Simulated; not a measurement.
# CN (doublet): inputs that go wrong at distance N1–C2 = 3.912 Å

4 inputs are run for CN (doublet) as typed; the log has to tell whether the result can be used and what must change.

Computed with an electronic-structure code, Gaussian basis. Level: the settings change from run to run.

27 further runs of the same task are left out: 7 for a known fault of the program, 17 that didn't finish, 3 set aside as unsound or not needed.

## (1) What is computed

The geometry derives from a PBE0/def2-TZVP stationary point (not a proven minimum). One bond is set to the value named and the two fragments are kept rigid.

2 atoms, charge 0, spin multiplicity 2.

Atoms are counted from 1 here; the program's logs count them from 0.

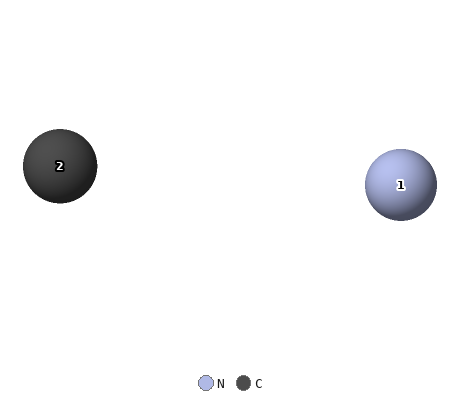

The structure; nitrogen light blue, carbon dark grey; atoms are numbered from 1 in the order of the file.

## (2) Input 1

The input, in.yaml:

```yaml
crystal:
  periodic: [false, false, false]
  atoms:
    - {symbol: N, position_ang: [0.000000, 0.000000, 0.000000]}
    - {symbol: C, position_ang: [0.000000, 0.000000, 3.912000]}
basis:
  gaussian: {orbitals: def2-SVPD, fitting: {mean_field: def2-universal-jkfit}}
magnetization: {spin_polarized: false, initial_magnetization: 2}
correlation: {method: mp2, electrons: outside_noble_gas}
output: {forces: true}
```

Command:

```sh
dft run in.yaml --threads 1 --pin off --events-out ev --progress --plain --max-ram 2393MiB
```

Output:

```text
Error: a molecule whose nuclei and cores have a total charge of 13 cannot have a net charge of 0 together with 2 unpaired electrons
```

Wall time 0.03 s (1 thread of Arm Neoverse V1, shared host).

What is wrong: The run was refused. The number of unpaired electrons doesn't fit the electron count. Fix: make charge and initial_magnetization agree.

## (3) Input 2

The input, in.yaml:

```yaml
crystal:
  periodic: [false, false, false]
  atoms:
    - {symbol: N, position_ang: [0.000000, 0.000000, 0.000000]}
    - {symbol: C, position_ang: [0.000000, 0.000000, 3.912000]}
basis:
  gaussian: {orbitals: def2-SVPD}
magnetization: {spin_polarized: false, initial_magnetization: 1}
correlation: {method: full_ci, electrons: all}
output: {forces: true}
```

The command is unchanged.

Output:

```text
Error: YAML parse error: error: line 9 column 23: unknown variant `full_ci`, expected one of mp2, rpa, ccsd, ccsd_t, bccd, bccd_t, ccsdt, ccsdt_q, ccsdt_q_b, ccsdtq, fci, sc_nevpt2, fic_nevpt4_sd, fic_mrcisd_q, fic_mrcisd_q_relaxed
  --> <input>:9:23
   |
 7 |   gaussian: {orbitals: def2-SVPD}
 8 | magnetization: {spin_polarized: false, initial_magnetization: 1}
 9 | correlation: {method: full_ci, electrons: all}
   |                       ^ unknown variant `full_ci`, expected one of mp2, rpa, ccsd, ccsd_t, bccd, bccd_t, ccsdt, ccsdt_q, ccsdt_q_b, ccsdtq, fci, sc_nevpt2, fic_nevpt4_sd, fic_mrcisd_q, fic_mrcisd_q_relaxed
10 | output: {forces: true}
   |
```

Run time: 0.03 s. Hardware: 1 thread of Arm Neoverse V1, shared host.

Diagnosis: The run was refused. The method's name isn't one that the program knows. To mend it, name one from the list in the message.

## (4) Input 3

The input, in.yaml:

```yaml
crystal:
  periodic: [false, false, false]
  atoms:
    - {symbol: N, position_ang: [0.000000, 0.000000, 0.000000]}
    - {symbol: C, position_ang: [0.000000, 0.000000, 3.912000]}
basis:
  gaussian: {orbitals: 6-31G}
magnetization: {spin_polarized: false, initial_magnetization: 1}
hamiltonian: {xc: {name: r2SCAN}}
correlation: {method: ccsdt_q_b, electrons: all}
scf: {lower_state_search: light}
nroots: 3
output: {forces: true}
```

The command is unchanged.

Output:

```text
Error: YAML parse error: error: line 12 column 1: unknown field `nroots`, expected one of crystal, accuracy, basis, kpoints, hamiltonian, magnetization, projection, total_charge, correlation, batch, efield, external_charges, scf, relax, neb, saddle, md, ramp, phonons, dielectric, real_time, elastic, magnetic_configurations, gw, evaluate, workflow, output, checkpoint, execution
  --> <input>:12:1
   |
10 | correlation: {method: ccsdt_q_b, electrons: all}
11 | scf: {lower_state_search: light}
12 | nroots: 3
   | ^ unknown field `nroots`, expected one of crystal, accuracy, basis, kpoints, hamiltonian, magnetization, projection, total_charge, correlation, batch, efield, external_charges, scf, relax, neb, saddle, md, ramp, phonons, dielectric, real_time, elastic, magnetic_configurations, gw, evaluate, workflow, output, checkpoint, execution
13 | output: {forces: true}
   |
```

Run time: 0.03 s. Hardware: 1 thread of Arm Neoverse V1, shared host.

Diagnosis: The run was refused. The input holds a key that the program doesn't read here. Cure: remove it or spell it as the reference does.

## (5) Input 4

The input, in.yaml:

```yaml
crystal:
  periodic: [false, false, false]
  atoms:
    - {symbol: N, position_ang: [0.000000, 0.000000, 0.000000]}
    - {symbol: C, position_ang: [0.000000, 0.000000, 3.912000]}
basis:
  gaussian: {orbitals: def2-SVP}
magnetization: {spin_polarized: false, initial_magnetization: 1}
correlation: {active_space: {ras: {orbitals: [4, 1, 21], electrons: 10, max_holes: 2, max_particles: 2}, fixed_orbitals: true}}
```

Same command.

Output:

```text
Functional definition: HF
  name "HF"
  cite "Fock, Z. Phys. 61, 126 (1930) doi:10.1007/BF01340294"
  parent pbe
  exchange = exact_x
  correlation = 0
285 factors; integrals over basis functions are off by at most 2.0e-4 eV
mean field evaluation 1: about -2458.9530 eV, gradient 5.2e1 eV
mean field evaluation 2: about -2458.9531 eV, gradient 5.2e1 eV
mean field evaluation 4: about -2382.0904 eV, gradient 9.6e1 eV
mean field evaluation 8: about -2495.0797 eV, gradient 1.3e1 eV
mean field evaluation 16: about -2493.8052 eV, gradient 2.6e1 eV
mean field evaluation 32: about -2496.5817 eV, gradient 5.5e-3 eV
mean field evaluation 64: about -2496.5762 eV, gradient 1.4e0 eV
mean field evaluation 96: about -2496.5930 eV, gradient 5.0e-2 eV
mean field evaluation 128: about -2496.5349 eV, gradient 1.1e0 eV
mean field evaluation 160: about -2496.5576 eV, gradient 2.1e-1 eV
mean field evaluation 192: about -2496.5505 eV, gradient 1.9e-1 eV
mean field evaluation 224: about -2496.5431 eV, gradient 6.2e-7 eV
mean field evaluation 256: about -2496.5719 eV, gradient 3.4e-2 eV
mean field evaluation 288: about -2496.5059 eV, gradient 3.6e-1 eV
mean field evaluation 320: about -2496.5332 eV, gradient 1.0e-3 eV
mean field evaluation 352: about -2495.8521 eV, gradient 1.3e1 eV
mean field evaluation 384: about -2496.5929 eV, gradient 3.9e-2 eV
mean field evaluation 416: about -2496.5934 eV, gradient 1.6e-2 eV
mean field -2496.59338779 eV, -91.7481147493 hartree, gradient 2.8e-6 eV, S^2 0.750000; 25 other end points of the search recorded, 0 dependent functions left out
reference -2496.59338779 eV, -91.7481147493 hartree; 7, 6 occupied and 21, 22 virtual orbitals, 285 factors
Error: 10 electrons in 26 orbitals form no window around the highest filled level of the reference
```

It took 0.88 s on 1 thread of Arm Neoverse V1, shared host.

What is wrong: The run stopped with an error. The electron count of the restricted space is wrong. To mend it, count the correlated electrons again.

## (6) Summary

| input | level | ended | cause | time |
| --- | --- | --- | --- | --- |
| 1 | MP2 on ROHF/def2-SVPD | refused | the number of unpaired electrons doesn't fit the electron count | 0.03 s |
| 2 | 'full_ci'/def2-SVPD | refused | the method's name isn't one that the program knows | 0.03 s |
| 3 | CCSDT(Q)/B/6-31G | refused | the input holds a key that the program doesn't read here | 0.03 s |
| 4 | CISD/def2-SVP | stopped by an error | the electron count of the restricted space is wrong | 0.88 s |

3 refused, 1 stopped by an error.
